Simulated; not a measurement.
# Ru on the Th site in ThBr₄: how the atoms around it move

Ru on the Th site in ThBr₄, a crystal with space group I4₁/amd: charge state −1, in a supercell of 40 atoms whose total spin moment was set to 3 μB. The atoms were relaxed with PBEsol.

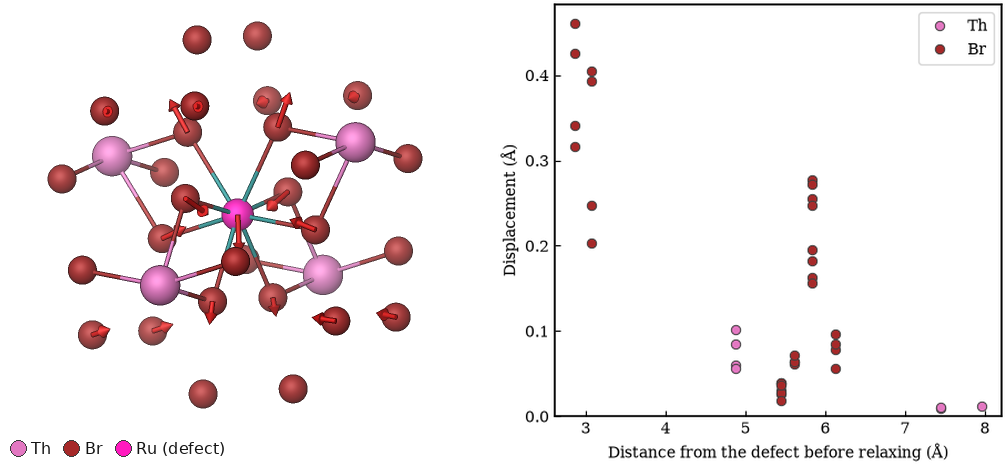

Left: the surroundings of the defect before relaxing, with arrows 3 times as long as the displacements. Right: how far each other atom moves.

The nearest neighbours of the Ru atom are eight Br. Some of them move toward it and others away: Br from 2.86–3.06 Å to 2.49–3.80 Å. Ru itself leaves the site's centre by 0.40 Å. The largest displacement of another atom is 0.46 Å; beyond 6.0 Å, half the shortest distance between a defect and its periodic image, no atom moves by more than 0.10 Å.

The run (relaxation of atoms, PBEsol, spin-polarised, Th7RuBr32, 40 atoms, charge -1, k-mesh 1×1×1, cutoff 420 eV) took 6.1 min on 4 threads of Arm Neoverse V1, shared host.
